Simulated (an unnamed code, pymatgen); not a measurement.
# Which functional gets the lattice constants of Si₃N₄ right?

Si₃N₄, hexagonal, space group P6₃/m (No. 176), a = 7.604 Å and c = 2.906 Å, as measured (doi:10.1107/S010876810401393X). The cell and the atoms were relaxed at zero pressure with three functionals in the unnamed code.

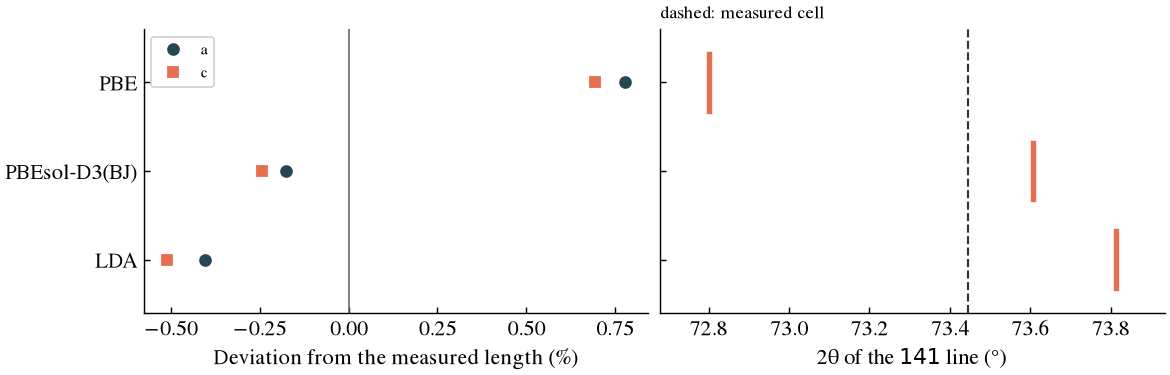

PBEsol-D3(BJ) comes closest to the measured volume (−0.6 %); LDA gives the smallest cell (−1.3 %) and PBE the largest (+2.3 %). In a powder pattern that matters: with Cu Kα₁ radiation (1.5406 Å) the (141) line stands at 73.45° for the measured cell and between 72.80° and 73.81° for the computed ones. The computed cells leave out thermal expansion and zero-point motion, which usually make a real cell slightly larger; it was measured at 295 K.

| functional | a (Å) | c (Å) | volume (%) |
| --- | --- | --- | --- |
| measured | 7.604 | 2.906 |  |
| LDA | 7.574 | 2.891 | −1.3 |
| PBEsol-D3(BJ) | 7.591 | 2.899 | −0.6 |
| PBE | 7.664 | 2.926 | +2.3 |

Run times and hardware (Si3N4), all on 4 threads of Arm Neoverse V1, shared host:

| program | run | level | atoms | k-mesh | cutoff | wall time |
| --- | --- | --- | --- | --- | --- | --- |
| pymatgen | X-ray powder pattern | – | – | – | – | 2.1 s |
| unnamed code | cell relaxation | PBE | 14 | 4×4×9 | 420 eV | 15 s |
| unnamed code | cell relaxation | LDA | 14 | 4×4×9 | 420 eV | 14 s |
| unnamed code | cell relaxation | PBEsol-D3(BJ) | 14 | 4×4×9 | 420 eV | 15 s |
